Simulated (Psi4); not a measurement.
**wB97M-V/cc-pVDZ run of C2H6S (dimethyl sulfide)**

What is the vertical singlet–triplet gap of C2H6S (dimethyl sulfide) at wB97M-V/cc-pVDZ? 

The results are computed with Psi4 1.11.

2 further runs of the same task are left out: 2 set aside as unsound or not needed.

**What was measured.**

From NIST CCCBDB, for the gas: dipole moment 1.5 D.

The results are compared with them further down.

## (1) The structure to begin with

The species is C2H6S (9 atoms), meant as a singlet with charge 0. SMILES: `CSC`. The coordinates come from a PBE0-D4/def2-TZVP relaxation.

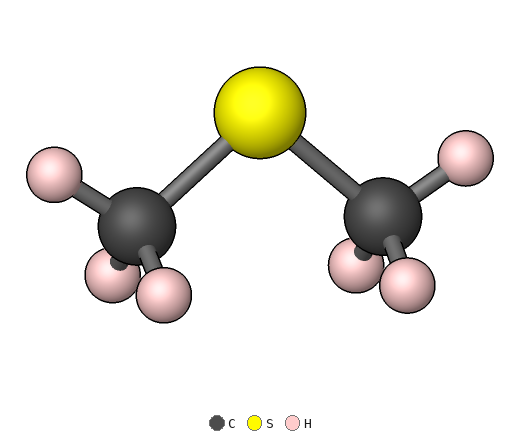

The structure, seen from a chosen angle (carbon dark grey, sulfur yellow, hydrogen pink).

## (2) The energy at wB97M-V/cc-pVDZ

The input, c2h6s.xyz:

```xyz
9
C2H6S
C     -0.474900     1.046900    -0.732500
S      0.826500    -0.185400    -0.836000
C      0.522600    -1.063400     0.700100
H     -1.461300     0.579200    -0.706700
H     -0.404700     1.666000    -1.627400
H     -0.347400     1.684100     0.145100
H     -0.474300    -1.508800     0.710500
H      1.262800    -1.861300     0.767400
H      0.639300    -0.403800     1.562500
```

The input, run_ase.py:

```python
import numpy as np
from ase.calculators.psi4 import Psi4
from ase.io import read

atoms = read('c2h6s.xyz')
calc = Psi4(atoms=atoms, method='wb97m-v', basis='cc-pVDZ', memory='1600MB', num_threads=1, charge=0, multiplicity=1, label='psi4-calc')
calc.psi4.set_options({'puream': True, 'e_convergence': 1e-09, 'd_convergence': 1e-08, 'scf_type': 'pk', 'dft_radial_points': 99, 'dft_spherical_points': 590})
atoms.calc = calc

print(f'energy: {atoms.get_potential_energy():.6f} eV')
```

The run is started by

```
$ python run_ase.py
```

psi4-calc.dat:

```text
[...]
  Running in c1 symmetry.
[...]
  Nuclear repulsion =  111.397065897572247
[...]
  Multiplicity = 1
[...]
  Nalpha       = 17
  Nbeta        = 17
[...]
    Number of basis functions: 76
[...]
   @RKS iter   1:  -477.81642012781981   -3.70712e-01   5.83219e-03 ADIIS/DIIS
[...]
   @RKS iter  10:  -477.92826545465897   -1.73941e-11   4.53182e-09 DIIS
[...]
    Orbital Energies [Eh]
    ---------------------
    Doubly Occupied:
       1A    -89.181102     2A    -10.375295     3A    -10.375274
       4A     -8.102720     5A     -6.013491     6A     -6.009734
       7A     -6.002873     8A     -0.920051     9A     -0.821266
      10A     -0.706813    11A     -0.543001    12A     -0.541316
      13A     -0.522193    14A     -0.504454    15A     -0.453971
      16A     -0.400712    17A     -0.306342
[...]
  @RKS Final Energy:  -477.92826545465897
   => Energetics <=
    Nuclear Repulsion Energy =            111.3970658975722472
    One-Electron Energy =                -877.2319972164546016
    Two-Electron Energy =                 316.4430996123392674
    DFT Exchange-Correlation Energy =     -28.6728817216183458
    Empirical Dispersion Energy =           0.0000000000000000
    VV10 Nonlocal Energy =                  0.1364479735024453
    Total Energy =                       -477.9282654546589697
[...]
 Multipole Moments:
 ------------------------------------------------------------------------------------
     Multipole            Electronic (a.u.)      Nuclear  (a.u.)        Total (a.u.)
 ------------------------------------------------------------------------------------
 L = 1.  Multiply by 2.5417464519 to convert [e a0] to [Debye]
 Dipole X            :          2.7026445           -3.1025308           -0.3998864
 Dipole Y            :         -0.5964634            0.6846892            0.0882258
 Dipole Z            :         -2.7604547            3.1688697            0.4084150
 Magnitude           :                                                    0.5783560
[...]
```

On the terminal:

```text
energy: -13005.090523 eV
```

It took 2.2 min on 1 thread of AMD EPYC 9R14 (Zen 4), shared host; peak memory 1.3 GiB.

## (3) The triplet

The input, input.json:

```json
{
  "schema_name": "qcschema_input",
  "schema_version": 1,
  "molecule": {
    "schema_name": "qcschema_molecule",
    "schema_version": 2,
    "symbols": ["C", "S", "C", "H", "H", "H", "H", "H", "H"],
    "geometry": [-0.89743094, 1.97835428, -1.38422439, 1.56185864, -0.35035522, -1.57981104, 0.98757087, -2.00953476, 1.32299726, -2.76145679, 1.09452937, -1.33546945, -0.76477216, 3.14828372, -3.0753403, -0.65649086, 3.18248777, 0.27419926, -0.8962971, -2.85121878, 1.34265041, 2.38634615, -3.51734724, 1.45017583, 1.20810191, -0.76307141, 2.95269707],
    "molecular_charge": 0,
    "molecular_multiplicity": 3,
    "fix_symmetry": "c1",
    "fix_com": true,
    "fix_orientation": true
  },
  "driver": "energy",
  "model": {
    "method": "wb97m-v",
    "basis": "cc-pVDZ"
  },
  "keywords": {
    "reference": "uks",
    "puream": true,
    "e_convergence": 1e-09,
    "d_convergence": 1e-08,
    "scf_type": "pk",
    "dft_radial_points": 99,
    "dft_spherical_points": 590,
    "maxiter": 200
  }
}
```

The run is started by

```
$ psi4 --qcschema input.json -n 1 --memory 1600MB
```

stdout:

```text
[...]
  Running in c1 symmetry.
[...]
  Nuclear repulsion =  111.397065927313164
[...]
  Multiplicity = 3
[...]
  Nalpha       = 18
  Nbeta        = 16
[...]
    Number of basis functions: 76
[...]
   @UKS iter   1:  -477.57001680072699   -1.24308e-01   6.76402e-03 DIIS/ADIIS
[...]
   @UKS iter  13:  -477.71860885462434   -5.51381e-12   5.65436e-09 DIIS
[...]
   @S^2 Observed:                2.002758069E+00
[...]
    Orbital Energies [Eh]
    ---------------------
    Alpha Occupied:
       1A    -89.253128     2A    -10.356580     3A    -10.356551
       4A     -8.165974     5A     -6.082463     6A     -6.072068
       7A     -6.069327     8A     -0.951159     9A     -0.827251
      10A     -0.731530    11A     -0.558561    12A     -0.544693
      13A     -0.538216    14A     -0.510631    15A     -0.464413
      16A     -0.436890    17A     -0.373552    18A     -0.101154
    Alpha Virtual:
      19A      0.126947    20A      0.157681    21A      0.183862
      22A      0.185379    23A      0.202967    24A      0.222636
      25A      0.229190    26A      0.421217    27A      0.460487
[...]
  @UKS Final Energy:  -477.71860885462434
   => Energetics <=
    Nuclear Repulsion Energy =            111.3970659273131645
    One-Electron Energy =                -876.3166850984757730
    Two-Electron Energy =                 315.7308636556460897
    DFT Exchange-Correlation Energy =     -28.6661532626371525
    Empirical Dispersion Energy =           0.0000000000000000
    VV10 Nonlocal Energy =                  0.1362999235293680
    Total Energy =                       -477.7186088546243354
[...]
 Multipole Moments:
 ------------------------------------------------------------------------------------
     Multipole            Electronic (a.u.)      Nuclear  (a.u.)        Total (a.u.)
 ------------------------------------------------------------------------------------
 L = 1.  Multiply by 2.5417464519 to convert [e a0] to [Debye]
 Dipole X            :        -24.3379488           24.0460090           -0.2919399
 Dipole Y            :          5.5634162           -5.4991030            0.0643133
 Dipole Z            :         24.3336796          -24.0354266            0.2982530
 Magnitude           :                                                    0.4222794
[...]
```

The result, in JSON:

```text
{
 "driver": "energy",
 "model": {
  "method": "wb97m-v",
  "basis": "cc-pVDZ"
 },
 "success": true,
 "return_result": -477.71860885462434,
 "properties": {
  "calcinfo_nbasis": 76,
  "calcinfo_nmo": 76,
  "calcinfo_nalpha": 18,
  "calcinfo_nbeta": 16,
  "calcinfo_natom": 9,
  "nuclear_repulsion_energy": 111.39706592731316,
  "return_energy": -477.71860885462434,
  "scf_one_electron_energy": -876.3166850984758,
  "scf_two_electron_energy": 315.7308636556461,
  "scf_vv10_energy": 0.13629992352936796,
  "scf_xc_energy": -28.666153262637152,
  "scf_dipole_moment": [-0.2919398519280243, 0.0643132700760658, 0.2982529672389127],
  "scf_total_energy": -477.71860885462434,
  "scf_iterations": 13
 }
}
```

It took 3.1 min on 1 thread of AMD EPYC 9R14 (Zen 4), shared host; peak memory 1.3 GiB.

## (4) Summary of results

At wB97M-V/cc-pVDZ:

```
                                        quantity          value
                           singlet: total energy  -477.92827 Eh
                          singlet: dipole moment         1.47 D
                            singlet: HOMO energy       -8.34 eV
                            singlet: LUMO energy        3.56 eV
                          singlet: HOMO–LUMO gap       11.90 eV
                           triplet: total energy  -477.71861 Eh
                          triplet: dipole moment         1.07 D
     triplet: HOMO energy (highest over α and β)       -2.75 eV
      triplet: LUMO energy (lowest over α and β)       -1.93 eV
                                   triplet: ⟨S²⟩          2.003
vertical energy of the triplet above the singlet       5.705 eV
```

At this shape the triplet lies 5.71 eV (132 kcal/mol) above the singlet. At wB97M-V/cc-pVDZ: Experiment gives 1.50 D for the dipole moment (NIST CCCBDB), so the computed value is 0.03 D (2.0 %) too low.
